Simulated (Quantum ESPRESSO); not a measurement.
# Electron bands of CsSnI₃

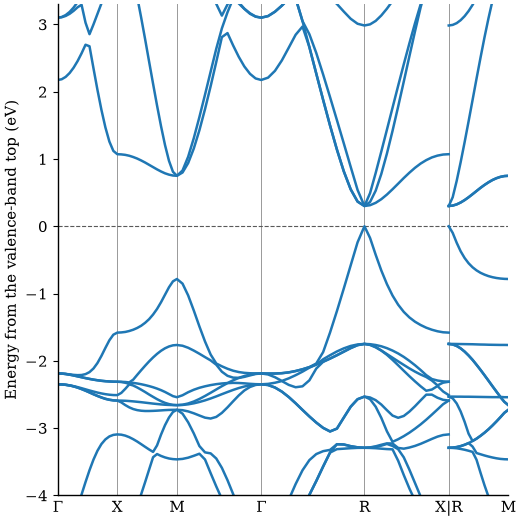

CsSnI₃ in the cubic space group Pm3̄m; a = 6.206 Å. These bands were taken from a PBE calculation by Quantum ESPRESSO (a plane-wave cutoff of 544 eV and 4 × 4 × 4 k-points). Zero is the top of the valence band.

Both band edges lie at R on this path. The gap is 0.30 eV and direct on this path, to within 0.01 eV. No spin–orbit coupling is included, which for I and Sn changes the bands noticeably.

| point | highest filled (eV) | lowest empty (eV) | difference (eV) |
| --- | --- | --- | --- |
| Γ | −2.19 | 2.17 | 4.36 |
| X | −1.58 | 1.07 | 2.65 |
| M | −0.78 | 0.75 | 1.53 |
| R | 0.00 | 0.30 | 0.30 |

Wall times in the study that this comes from, which may hold more runs than are used here (Quantum ESPRESSO's pw.x, PBE, CsSnI3, 5 atoms, cutoff 544.2 eV), all on 4 MPI ranks of Arm Neoverse V2, shared host:

| run | k-mesh | wall time |
| --- | --- | --- |
| SCF | 4×4×4 | 16 s |
| bands at fixed density | – | 92 s |

Each time is that of one step. Some steps read the files of earlier runs, which need not all be listed here.

[This study's Quantum ESPRESSO runs used version 7.5.]
